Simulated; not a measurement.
**Angle-resolved view of monolayer T-TaS2**

How far below the vacuum do the levels of monolayer T-TaS2 lie, and where along the normal do they sit? The plain 1×1 cell leaves out the charge-density wave that the real sheet forms. Spin–orbit coupling is left out of the bands unless a step names it.

Calculated with an electronic-structure code; DFT, PBEsol, plane-wave PAW, scalar-relativistic; PAW set soft_1.

## Step 1: Set-up

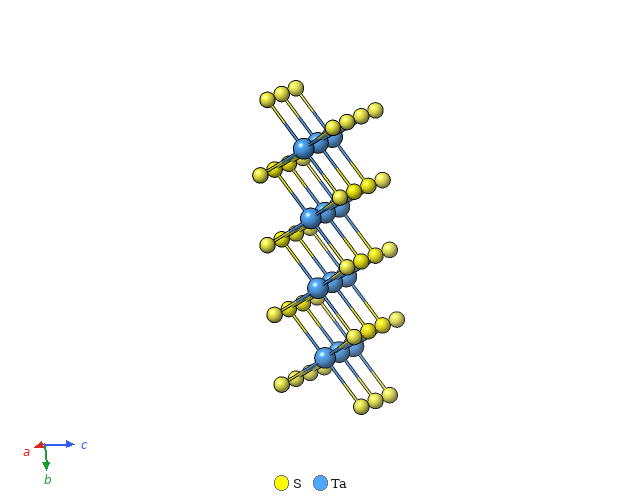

The cell as given, from the side, with the c axis across the page (sulfur yellow, tantalum blue). 2×3×1 cells are drawn. Some periodic images of atoms are drawn too.

The cell holds 3 atoms: 2 S and 1 Ta. Its edges and angles: a = 3.350 Å, b = 3.350 Å, c = 17.930 Å, α = 90.0°, β = 90.0°, γ = 120.0°. It derives from TaS2. How the cell was made: sheets cut from a layered crystal; 1 sheet; biaxial strain (%): 0. Regions: L1, 1 atom (1 S); L2, 1 atom (1 Ta); L3, 1 atom (1 S). Vacuum lies along c.

## Step 2: Relaxing the atoms

Levels and vacuum steps follow bond lengths, so the atoms are relaxed first. A dispersion term is on.

input.yaml

```yaml
crystal:
  lattice:
    - [3.35, 0.0, 0.0]
    - [-1.675, 2.901185103, 0.0]
    - [0.0, 0.0, 17.93]
  atoms:
    - { symbol: S, position: [0.333333333, 0.666666667, 0.581706637] }
    - { symbol: Ta, position: [0.0, 0.0, 0.5], spin: -0.6 }
    - { symbol: S, position: [0.666666667, 0.333333333, 0.418293363] }
magnetization:
  spin_polarized: true
kpoints:
  mp_grid: { grid: [6, 6, 1] }
scf:
  occupations: { method: fermi_dirac, width: 0.02 }
  n_extra_bands: 8
hamiltonian:
  xc: pbesol
  pseudopotentials: { kind: paw, paw: { folder: soft_1 }, xc_functional: pbe }
  dispersion: d3bj
output:
  forces: true
  write_potential: true
  volumetric_format: []
relax:
  f_tol: 0.03
  max_steps: 45
```

Launch:

```console
$ dft run input.yaml --threads 4 --pin off --max-ram 11264MiB --backend cpu --events-out ev --progress --plain --runs-dir out
```

Numbers of over 12 decimals in the logs are rounded to 6 here.

The program printed:

```text
scf.n_extra_bands = 8 over 13 filled bands (N_el = 25.0): the run solves 21 bands
Engine: dft, aarch64-unknown-linux-gnu
Pseudopotentials: kind: paw
Pseudopotential: S, paw, valence charge 6, recommended cutoff 420 eV (normal), soft_1/S.paw
Pseudopotential: Ta, paw, valence charge 13, recommended cutoff 420 eV (normal), soft_1/Ta.paw
Functional definition: PBEsol
  exchange = pbesol_x
  correlation = pbesol_c
Crystal: 3 atoms, lattice volume = 174.261 Å³
Basis set: ecut = 420 eV, 3455 PW (Γ), exchange–correlation on 48×48×240 points (8 copies of the dense FFT grid, shifted against one another)
Bands: 21, of which v1, the nominal top of the filled ones, is band 13 counted from 1 (12 counted from 0)
Symmetry: 12 space group operations
Space group: P-3m1 (ITA 164), of the structure as read, at distance tolerance 5.6e-5 Å
Magnetic group: BNS 164.85 (UNI 1315), of the structure as read, at distance tolerance 5.6e-5 Å
k-points: 7 of 36
Non-local potential: S, projectors of the file, l = 0: 2, l = 1: 2, l = 2: 1
Non-local potential: Ta, projectors of the file, l = 0: 3, l = 1: 2, l = 2: 2, l = 3: 1
PAW form: soft (Blöchl's): semilocal exchange-correlation on the pseudo side does not see the compensation charge
PAW frozen core: S, regenerated for the run's functional, and the local potential with it (the file was generated under x = pbe(κ = 0.804, μ = 0.219515), c = pbe(β = 0.066725))
PAW frozen core: Ta, regenerated for the run's functional, and the local potential with it (the file was generated under x = pbe(κ = 0.804, μ = 0.219515), c = pbe(β = 0.066725))
PAW one-centre angular grid: S, 110 points (default); XC on 64 Gauss nodes
PAW one-centre angular grid: Ta, 590 points (default); XC on 64 Gauss nodes
Initial density: superposition of atomic densities (neutral atoms: chi_scale 0, normalization atom)
Starting moments: Σ|m| = 0.6 μB on 1 of 3 sites
Initial wavefunctions: pseudopotential atomic-orbital guess
Functional: x = pbesol(κ = 0.804, μ = 0.123457), c = pbesol(β = 0.046)
SCF iter   1: F=—  HF=-11581.656567 eV  |F-HF|=—  |Δ(HF+E_count)|=         —  Δρ=1.44e-2 (↑1.33e-2 ↓1.44e-2)  dr2=1.67e0  dr2_m=8.69e-3  M=-0.471 μB ∫|m|=0.479 μB  β_m=0.30  ethr=3.10e-3  ⟨swp⟩=11.4  Hψ=2261  notcnv=0
Mixer restart at iter 1: flushing history
preconditioner: auto → none  [insulator: Δε(μ)=0.074 eV  Ē_g=11.327 eV  σ=0.020 eV  W_gap=0.70  n_scr=10 (ndim 8)  ℏωp=11.6 eV  f_vac=0.628  D(μ)=3.43/eV (n_scr^D=10)  ε∞_Penn≈2.0]
SCF iter   2: F=—  HF=-11581.087291 eV  |F-HF|=—  |Δ(HF+E_count)|=   5.69e-1  Δρ=7.55e-3 (↑7.02e-3 ↓7.55e-3)  dr2=3.13e-1  dr2_m=6.42e-3  M=-0.370 μB ∫|m|=0.389 μB  β_m=0.40  ethr=3.10e-3  ⟨swp⟩=2.5  Hψ=581  notcnv=0  defer=35
preconditioner: auto → LDOS  [metal: Δε(μ)=0.020 eV  Ē_g=11.017 eV  σ=0.020 eV  W_gap=0.25  n_scr=10 (ndim 8)  ℏωp=11.6 eV  f_vac=0.633  D(μ)=5.87/eV (n_scr^D=56)]
spin=Collinear: LDOS preconditioning applied to the charge; magnetization (m = ρ↑ − ρ↓) channel mixes plain (no charge-response kernel on spin).
SCF iter   3: F=—  HF=-11580.996152 eV  |F-HF|=—  |Δ(HF+E_count)|=   9.11e-2  Δρ=3.40e-3 (↑3.35e-3 ↓3.40e-3)  dr2=3.13e-2  dr2_m=5.20e-3  M=-0.232 μB ∫|m|=0.273 μB  β_m=0.58  ethr=1.25e-3  ⟨swp⟩=2.4  Hψ=467  notcnv=0  defer=46
SCF iter   4: F=—  HF=-11581.040702 eV  |F-HF|=—  |Δ(HF+E_count)|=         —  Δρ=2.40e-3 (↑2.06e-3 ↓2.40e-3)  dr2=3.22e-3  dr2_m=7.14e-3  M=-0.052 μB ∫|m|=0.074 μB  β_m=0.58  ethr=1.25e-4  ⟨swp⟩=3.5  Hψ=544  notcnv=0  defer=46
SCF iter   5: F=—  HF=-11581.039804 eV  |F-HF|=—  |Δ(HF+E_count)|=   8.98e-4  Δρ=1.00e-3 (↑9.62e-4 ↓1.00e-3)  dr2=2.24e-4  dr2_m=1.45e-3  M=-0.039 μB ∫|m|=0.049 μB  β_m=0.79  ethr=1.29e-5  ⟨swp⟩=2.3  Hψ=564  notcnv=0  defer=46
SCF iter   6: F=—  HF=-11581.040257 eV  |F-HF|=—  |Δ(HF+E_count)|=   4.53e-4  Δρ=2.35e-4 (↑2.35e-4 ↓1.92e-4)  dr2=1.67e-5  dr2_m=7.00e-5  M=-0.016 μB ∫|m|=0.018 μB  β_m=0.82  ethr=8.97e-7  ⟨swp⟩=2.9  Hψ=633  notcnv=0  defer=46
SCF iter   7: F=—  HF=-11581.040298 eV  |F-HF|=—  |Δ(HF+E_count)|=   4.16e-5  Δρ=7.73e-5 (↑7.73e-5 ↓6.41e-5)  dr2=2.52e-6  dr2_m=7.69e-6  M=-0.007 μB ∫|m|=0.007 μB  β_m=0.91  ethr=6.67e-8  ⟨swp⟩=3.1  Hψ=590  notcnv=0  defer=46
SCF iter   8: F=—  HF=-11581.040308 eV  |F-HF|=—  |Δ(HF+E_count)|=   1.02e-5  Δρ=1.57e-5 (↑1.57e-5 ↓1.13e-5)  dr2=2.73e-7  dr2_m=2.44e-7  M=-0.001 μB ∫|m|=0.001 μB  β_m=0.96  ethr=1.01e-8  ⟨swp⟩=3.3  Hψ=581  notcnv=0  defer=46
SCF iter   9: F=—  HF=-11581.040309 eV  |F-HF|=—  |Δ(HF+E_count)|=   8.12e-7  Δρ=5.25e-6 (↑4.77e-6 ↓5.25e-6)  dr2=1.89e-8  dr2_m=3.73e-8  M=-0.000 μB ∫|m|=0.000 μB  β_m=0.98  ethr=1.09e-9  ⟨swp⟩=2.9  Hψ=556  notcnv=0  defer=46
SCF iter  10: F=-11581.040309 eV  HF=-11581.040309 eV  |F-HF|=1.79e-9  |Δ(HF+E_count)|=   4.78e-8  Δρ=6.53e-7 (↑6.53e-7 ↓5.15e-7)  dr2=5.38e-10  dr2_m=4.69e-10  M=-0.000 μB ∫|m|=0.000 μB  ethr=7.55e-11  ⟨swp⟩=7.7  Hψ=1874  notcnv=0
WARN: the starting moments were not kept: the SCF closed with an absolute magnetisation of 6.9e-5 μB, where they sum to 0.6 μB in size (1 site). That is at most 0.1 of that sum. Measured as dr2_m measures the in/out step, that magnetisation stands 5.5e-10 eV from none, at or under the dr2_threshold of 2.3e-5 eV: it is no larger than a step whose dr2_m would equal this threshold. The system may hold no moment; this SC [...]
SCF 1 converged in 10 iterations: F = -11581.040309 eV  dr2 = 5.38e-10
  greatest PAW one-centre occupation: 0.999 electrons in one spin orbital (limit 2), on the Ta atom at site 1 (counted from 0), in its partial waves of l = 0
relax step   1: F+E_penalty+E_count = -11581.04030928 eV  Δ(F+E_penalty+E_count) = +0.000e0 eV  max|allowed force component| = 7.179e-1 eV/Å  Δτ_max = 0.0000 Å  (10 SCF iters, dr2 threshold 2.25e-5 eV, accepted)
Initial density: handed on by an earlier stage of this run
Starting moments: Σ|m| = 0.6 μB on 1 of 3 sites; this step starts from the density that it was given
Initial wavefunctions: those handed on with the density
iter 1 solved again at ethr=1.27e-4 eV; its pass at ethr=3.10e-3 eV (dr2=3.17e-2 eV) is discarded
SCF iter   1: F=—  HF=-11581.061335 eV  |F-HF|=—  |Δ(HF+E_count)|=         —  Δρ=1.29e-3 (↑1.29e-3 ↓1.29e-3)  dr2=2.82e-2  dr2_m=1.41e-9  M=-0.000 μB ∫|m|=0.000 μB  β_m=0.30  ethr=1.27e-4  ⟨swp⟩=2.4  Hψ=1450  notcnv=0  defer=44
preconditioner: auto → none  [insulator: Δε(μ)=0.255 eV  Ē_g=10.543 eV  σ=0.020 eV  W_gap=0.64  n_scr=10 (ndim 8)  ℏωp=11.6 eV  f_vac=0.633  D(μ)=6.40/eV (n_scr^D=56)  ε∞_Penn≈2.2]
SCF iter   2: F=—  HF=-11581.063358 eV  |F-HF|=—  |Δ(HF+E_count)|=   2.02e-3  Δρ=6.45e-4 (↑6.45e-4 ↓6.45e-4)  dr2=3.71e-3  dr2_m=5.44e-10  M=-0.000 μB ∫|m|=0.000 μB  β_m=0.28  ethr=1.13e-4  ⟨swp⟩=3.0  Hψ=476  notcnv=0  defer=44
preconditioner: auto → LDOS  [metal: Δε(μ)=0.042 eV  Ē_g=10.550 eV  σ=0.020 eV  W_gap=0.44  n_scr=10 (ndim 8)  ℏωp=11.6 eV  f_vac=0.633  D(μ)=5.61/eV (n_scr^D=54)]
spin=Collinear: LDOS preconditioning applied to the charge; magnetization (m = ρ↑ − ρ↓) channel mixes plain (no charge-response kernel on spin).
SCF iter   3: F=—  HF=-11581.063083 eV  |F-HF|=—  |Δ(HF+E_count)|=   2.74e-4  Δρ=4.92e-4 (↑4.92e-4 ↓4.92e-4)  dr2=1.38e-3  dr2_m=8.53e-10  M=-0.000 μB ∫|m|=0.000 μB  β_m=0.54  ethr=1.48e-5  ⟨swp⟩=1.3  Hψ=300  notcnv=0  defer=44
SCF iter   4: F=—  HF=-11581.063534 eV  |F-HF|=—  |Δ(HF+E_count)|=   4.51e-4  Δρ=1.09e-4 (↑1.09e-4 ↓1.09e-4)  dr2=1.15e-4  dr2_m=6.41e-9  M=-0.001 μB ∫|m|=0.001 μB  β_m=0.77  ethr=5.50e-6  ⟨swp⟩=2.5  Hψ=431  notcnv=0  defer=44
SCF iter   5: F=—  HF=-11581.063551 eV  |F-HF|=—  |Δ(HF+E_count)|=   1.65e-5  Δρ=5.68e-5 (↑5.65e-5 ↓5.68e-5)  dr2=6.32e-5  dr2_m=3.88e-9  M=-0.001 μB ∫|m|=0.001 μB  β_m=0.68  ethr=4.61e-7  ⟨swp⟩=2.7  Hψ=510  notcnv=0  defer=44
iter 6 did not close the SCF: its close was put off for a magnetic moment that had not settled (scf_convergence_deferred on its scf_iter line)
SCF iter   6: F=-11581.063538 eV  HF=-11581.063546 eV  |F-HF|=8.63e-6  |Δ(HF+E_count)|=   4.53e-6  Δρ=2.45e-5 (↑2.41e-5 ↓2.45e-5)  dr2=1.14e-5  dr2_m=8.67e-9  M=-0.001 μB ∫|m|=0.001 μB  β_m=0.84  ethr=1.29e-7  ⟨swp⟩=11.9  Hψ=2199  notcnv=0
iter 7 did not close the SCF: its close was put off for a magnetic moment that had not settled (scf_convergence_deferred on its scf_iter line)
SCF iter   7: F=-11581.063545 eV  HF=-11581.063546 eV  |F-HF|=3.17e-7  |Δ(HF+E_count)|=   6.70e-7  Δρ=7.97e-6 (↑7.97e-6 ↓7.42e-6)  dr2=6.05e-7  dr2_m=3.48e-8  M=-0.002 μB ∫|m|=0.002 μB  β_m=0.92  ethr=4.57e-8  ⟨swp⟩=11.1  Hψ=2052  notcnv=0
iter 8 did not close the SCF: its close was put off for a magnetic moment that had not settled (scf_convergence_deferred on its scf_iter line)
SCF iter   8: F=-11581.063547 eV  HF=-11581.063546 eV  |F-HF|=2.41e-7  |Δ(HF+E_count)|=   5.87e-7  Δρ=1.20e-5 (↑1.19e-5 ↓1.20e-5)  dr2=1.63e-8  dr2_m=2.25e-7  M=-0.005 μB ∫|m|=0.005 μB  β_m=0.92  ethr=2.42e-9  ⟨swp⟩=8.8  Hψ=1982  notcnv=0
SCF iter   9: F=-11581.063546 eV  HF=-11581.063546 eV  |F-HF|=6.71e-9  |Δ(HF+E_count)|=   6.84e-7  Δρ=1.79e-6 (↑1.53e-6 ↓1.79e-6)  dr2=2.42e-8  dr2_m=2.66e-9  M=-0.001 μB ∫|m|=0.001 μB  ethr=6.51e-11  ⟨swp⟩=7.8  Hψ=2013  notcnv=0
the starting moments were not kept: the SCF closed with an absolute magnetisation of 5.8e-4 μB, where they sum to 0.6 μB in size (1 site). That is at most 0.1 of that sum. Measured as dr2_m measures the in/out step, that magnetisation stands 4.1e-8 eV from none, at or under the dr2_threshold of 3.2e-5 eV: it is no larger than a step whose dr2_m would equal this threshold.
SCF 2 converged in 9 iterations: F = -11581.063546 eV  dr2 = 2.42e-8
relax step   2: F+E_penalty+E_count = -11581.06354562 eV  Δ(F+E_penalty+E_count) = -2.324e-2 eV  max|allowed force component| = 3.106e-1 eV/Å  Δτ_max = 0.0683 Å  (9 SCF iters, dr2 threshold 3.22e-5 eV, accepted)
SCF iter   1: F=—  HF=-11581.069913 eV  |F-HF|=—  |Δ(HF+E_count)|=         —  Δρ=4.02e-4 (↑4.02e-4 ↓4.02e-4)  dr2=1.35e-3  dr2_m=2.63e-10  M=-0.000 μB ∫|m|=0.000 μB  β_m=0.65  ethr=1.17e-4  ⟨swp⟩=4.4  Hψ=812  notcnv=0  defer=46
preconditioner: auto → none  [insulator: Δε(μ)=0.068 eV  Ē_g=10.639 eV  σ=0.020 eV  W_gap=0.68  n_scr=10 (ndim 8)  ℏωp=11.6 eV  f_vac=0.636  D(μ)=4.34/eV (n_scr^D=12)  ε∞_Penn≈2.2]
SCF iter   2: F=—  HF=-11581.070943 eV  |F-HF|=—  |Δ(HF+E_count)|=   1.03e-3  Δρ=1.88e-4 (↑1.88e-4 ↓1.88e-4)  dr2=7.55e-4  dr2_m=1.42e-10  M=-0.000 μB ∫|m|=0.000 μB  β_m=0.37  ethr=5.38e-6  ⟨swp⟩=3.7  Hψ=732  notcnv=0  defer=46
SCF iter   3: F=—  HF=-11581.070602 eV  |F-HF|=—  |Δ(HF+E_count)|=   3.41e-4  Δρ=1.51e-4 (↑1.51e-4 ↓1.51e-4)  dr2=1.16e-4  dr2_m=3.90e-10  M=-0.000 μB ∫|m|=0.000 μB  β_m=0.47  ethr=3.02e-6  ⟨swp⟩=2.1  Hψ=376  notcnv=0  defer=46
SCF iter   4: F=—  HF=-11581.071021 eV  |F-HF|=—  |Δ(HF+E_count)|=   4.19e-4  Δρ=5.62e-5 (↑5.62e-5 ↓5.57e-5)  dr2=2.14e-5  dr2_m=5.16e-10  M=-0.000 μB ∫|m|=0.000 μB  β_m=0.58  ethr=4.65e-7  ⟨swp⟩=2.3  Hψ=444  notcnv=0  defer=46
SCF iter   5: F=—  HF=-11581.071136 eV  |F-HF|=—  |Δ(HF+E_count)|=   1.15e-4  Δρ=2.06e-5 (↑2.06e-5 ↓2.00e-5)  dr2=4.90e-6  dr2_m=4.46e-10  M=-0.000 μB ∫|m|=0.000 μB  β_m=0.73  ethr=8.56e-8  ⟨swp⟩=3.1  Hψ=552  notcnv=0  defer=46
SCF iter   6: F=-11581.071155 eV  HF=-11581.071158 eV  |F-HF|=3.35e-6  |Δ(HF+E_count)|=   2.23e-5  Δρ=1.35e-5 (↑1.35e-5 ↓1.32e-5)  dr2=3.69e-6  dr2_m=1.14e-10  M=-0.000 μB ∫|m|=0.000 μB  ethr=1.96e-8  ⟨swp⟩=9.8  Hψ=2244  notcnv=0
the starting moments were not kept: the SCF closed with an absolute magnetisation of 2.0e-4 μB, where they sum to 0.6 μB in size (1 site). That is at most 0.1 of that sum. Measured as dr2_m measures the in/out step, that magnetisation stands 5.0e-9 eV from none, at or under the dr2_threshold of 6.0e-6 eV: it is no larger than a step whose dr2_m would equal this threshold.
SCF 3 converged in 6 iterations: F = -11581.071155 eV  dr2 = 3.69e-6
relax step   3: F+E_penalty+E_count = -11581.07115511 eV  Δ(F+E_penalty+E_count) = -7.609e-3 eV  max|allowed force component| = 2.875e-2 eV/Å  Δτ_max = 0.0221 Å  (6 SCF iters, dr2 threshold 6.03e-6 eV, accepted)
iter 1 solved again at ethr=1.15e-9 eV; its pass at ethr=3.10e-3 eV (dr2=2.87e-7 eV) is discarded
SCF iter   1: F=—  HF=-11581.071157 eV  |F-HF|=—  |Δ(HF+E_count)|=         —  Δρ=4.58e-6 (↑4.58e-6 ↓4.15e-6)  dr2=2.88e-7  dr2_m=2.84e-10  M=-0.000 μB ∫|m|=0.000 μB  β_m=0.65  ethr=1.15e-9  ⟨swp⟩=1.0  Hψ=928  notcnv=0  defer=46
preconditioner: auto → none  [insulator: Δε(μ)=0.077 eV  Ē_g=10.623 eV  σ=0.020 eV  W_gap=0.74  n_scr=10 (ndim 8)  ℏωp=11.6 eV  f_vac=0.636  D(μ)=3.91/eV (n_scr^D=10)  ε∞_Penn≈2.2]
SCF iter   2: F=—  HF=-11581.071158 eV  |F-HF|=—  |Δ(HF+E_count)|=   4.96e-7  Δρ=2.64e-6 (↑2.62e-6 ↓2.64e-6)  dr2=1.18e-7  dr2_m=2.15e-10  M=-0.000 μB ∫|m|=0.000 μB  β_m=0.38  ethr=1.15e-9  ⟨swp⟩=3.0  Hψ=558  notcnv=0  defer=46
SCF iter   3: F=—  HF=-11581.071158 eV  |F-HF|=—  |Δ(HF+E_count)|=   7.19e-8  Δρ=1.81e-6 (↑1.81e-6 ↓1.47e-6)  dr2=2.50e-8  dr2_m=2.02e-10  M=-0.000 μB ∫|m|=0.000 μB  β_m=0.45  ethr=4.73e-10  ⟨swp⟩=2.1  Hψ=377  notcnv=0  defer=46
SCF iter   4: F=—  HF=-11581.071158 eV  |F-HF|=—  |Δ(HF+E_count)|=   9.42e-8  Δρ=9.27e-7 (↑9.27e-7 ↓6.28e-7)  dr2=6.22e-9  dr2_m=1.44e-10  M=-0.000 μB ∫|m|=0.000 μB  β_m=0.55  ethr=9.98e-11  ⟨swp⟩=2.0  Hψ=398  notcnv=0  defer=46
iter 5 did not close the SCF: its close was put off for a magnetic moment that had not settled (scf_convergence_deferred on its scf_iter line)
SCF iter   5: F=-11581.071158 eV  HF=-11581.071158 eV  |F-HF|=6.69e-9  |Δ(HF+E_count)|=   3.09e-8  Δρ=6.95e-7 (↑6.95e-7 ↓5.46e-7)  dr2=7.41e-9  dr2_m=3.17e-11  M=-0.000 μB ∫|m|=0.000 μB  β_m=0.78  ethr=2.49e-11  ⟨swp⟩=7.0  Hψ=1763  notcnv=0
SCF iter   6: F=-11581.071158 eV  HF=-11581.071158 eV  |F-HF|=7.28e-12  |Δ(HF+E_count)|=   1.09e-9  Δρ=1.14e-7 (↑9.08e-8 ↓1.14e-7)  dr2=1.98e-11  dr2_m=1.50e-11  M=-0.000 μB ∫|m|=0.000 μB  ethr=2.49e-11  ⟨swp⟩=7.3  Hψ=1591  notcnv=0
the starting moments were not kept: the SCF closed with an absolute magnetisation of 7.6e-5 μB, where they sum to 0.6 μB in size (1 site). That is at most 0.1 of that sum. Measured as dr2_m measures the in/out step, that magnetisation stands 7.2e-10 eV from none, at or under the dr2_threshold of 1.0e-7 eV: it is no larger than a step whose dr2_m would equal this threshold.
SCF 4 converged in 6 iterations: F = -11581.071158 eV  dr2 = 1.98e-11
relax step   4: F+E_penalty+E_count = -11581.07115783 eV  Δ(F+E_penalty+E_count) = -2.722e-6 eV  max|allowed force component| = 2.760e-2 eV/Å  Δτ_max = 0.0000 Å  (6 SCF iters, accepted)
NSCF: frozen V_eff on 7 k-points
the band table was solved once a step of the walk had ended and its energy, with any forces and stress, was formed, with the checks that follow a solve (2515 applications of the Hamiltonian). They found nothing against the state; the energy, forces and stress were not computed again (output.eigenvalues in the input reference)
SCF converged after 6 iterations
Magnetization: -0.0001 μB (12.5000 up, 12.5000 down)
Absolute magnetization: 0.0001 μB (∫|ρ↑−ρ↓|, with the PAW one-centre terms)
Spin contamination: 0.0000 ħ² per cell (⟨S²⟩ above its minimum at these occupations)
Per-site moments (μB) at R_I (Å): [(-5.55749682291103e-6, 1.012500), (-3.333906543240771e-5, 1.012500), (-5.5574968228964e-6, 1.012500)]
Free energy (F): -11581.071158 eV
Harris-Foulkes:  -11581.071158 eV  (|F-HF|=7.28e-12)
Internal energy: -11581.065661 eV  (E = F + TS)
E sigma→0 (E₀):  -11581.068409 eV
Entropy (-TS):   -0.005497 eV (-1.832 meV/atom)
Fermi energy:    0.210359 eV
--- Per-component energies (eV) ---
  E_band       = -448.503988
  E_kinetic    = 604.143446
  E_local      = -11356.844127  (includes V_loc(G=0)·N_el)
  E_nonlocal   = 61.124680
  E_hartree    = 5383.159400
  E_xc         = -494.848722
  E_vxc        = -398.605605  (∫ρ·V_xc dr)
  E_paw        = -9366.062334  (= ΣΔE_a)
  E_vpaw       = -124.641526  (= ΣTr[D̂ρ^β])
  E_aug_tail   = 0.000104  (compensation charges beyond the density's cutoff)
  E_ewald      = 3588.613263
  E_disp       = -0.688982  (pairwise vdW)
  E_core_change = 0.337612  (= ΣΔE_core)
  E_smearing   = -0.005497  (= −TS)
  E_closure    = 0.000000  (closes the sum)
  Σ components = -11581.071158   (vs F -11581.071158, Δ=0.00e0)
--- Forces (eV/Å), atoms counted from 1 ---
  atom   1  S      0.00000000     0.00000000    -0.02760380
  atom   2  Ta    -0.00000000     0.00000000     0.00000000
  atom   3  S      0.00000000    -0.00000000     0.02760380
  max |Σ_I F_I| component: 2.63e-30 eV/Å
--- Band table (eV; the first three rows and the last of 14) ---
  k-point 0 ↑: bands = [... 9 lower, -2.5787, -0.6686, -0.6686, 0.1753, 0.1753, 0.5285, 4.2067, 4.2067, ... 4 higher]
  k-point 1 ↑: bands = [... 9 lower, -2.8364, -1.9705, -1.6381, -0.0283, 1.2605, 1.3256, 3.4406, 4.1501, ... 4 higher]
  k-point 2 ↑: bands = [... 9 lower, -3.7100, -2.4678, -2.0021, -0.7809, 2.1310, 2.2709, 4.4469, 4.5246, ... 4 higher]
  k-point 6 ↓: bands = [... 9 lower, -3.5607, -3.5607, -3.3902, 1.4345, 1.7723, 1.7723, 4.5286, 4.5286, ... 4 higher]
--- Relaxed structure (4 steps of the walk, 4 accepted, 0 SCFs on fresh bases) ---
  F+E_penalty+E_count = -11581.07115783 eV   max|allowed force component| = 2.760e-2 eV/Å
  atoms:
    - { symbol: S, position: [0.333333, 0.666667, 0.584288] }
    - { symbol: Ta, position: [0, 0, 0.5] }
    - { symbol: S, position: [0.666667, 0.333333, 0.415712] }
```

Wall time 4.1 s (4 threads of Arm Neoverse V2, shared host); peak memory 0.43 GiB.

[end of part 1 of 3]

[Logs are printed without paths, hosts, clocks, repeated set-up lines and the standing remarks that a program may print on its own settings, such as how far it seeks lower states.]

[Hosts, paths, dates, database ids (printed as entryN), source tags and the programs' standing remarks are cut or masked in the printed files.]

[Maps of the electrostatic potential energy from the program leave out the sawtooth potential of an applied field or a dipole correction, so their vacuum need not be flat; work functions include it.]
